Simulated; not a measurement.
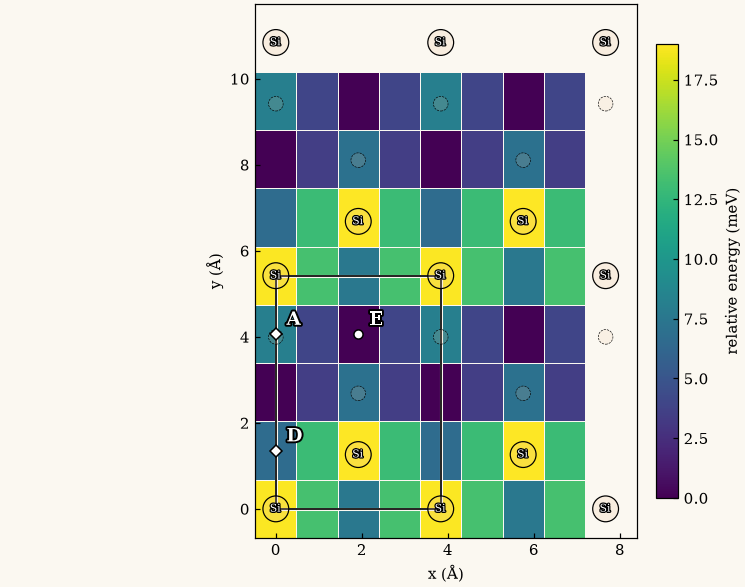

CO on a Si(110) slab cut from the Fd-3m phase, its upper half relaxed before the scan (6 atoms of substrate and one adsorbate in a 1 × 1 cell). CO (O end down) is moved over the surface cell at a fixed height above a rigid substrate; the origin of the map has the adsorbate above Si5; the height is held at 3.40 Å. Places are given modulo a cell vector. The map is drawn in real space over the plane of the surface. The grid has 4 × 4 points; 12 points were computed and 4 follow by symmetry. All energies are given in meV relative to the lowest grid point. With one adsorbate in each 1 × 1 cell, its nearest image is 3.8 Å away, so neighbouring adsorbates interact. At a fixed height the lowest place need not be the adsorption site. Level of theory: DFT PBE+D3(BJ), scalar-relativistic, plane waves, PAW. Settings: cutoff 420 eV, k-mesh 7×5×1, gaussian smearing 0.05 eV, no spin polarisation.

The picture shows one coloured cell a grid point, labelled circles for the atoms of the top layer and small ones for the second layer, the outline of one cell of the 2 × 2 shown, lettered points.

Rank the lettered points by energy, lowest first.

Answer. E (0.0 meV), D (6.6 meV), A (8.1 meV).

PAW datasets: the set soft_1.

Time and hardware: the run behind this (8 atoms in its input) needed 3.6 min on one thread of Arm Neoverse V2. Launch command: `dft run input.yaml --threads 1 --pin off --max-ram 3072MiB --backend cpu --events-out ev --progress --plain --runs-dir out`. The host was shared, and the program was a development build.
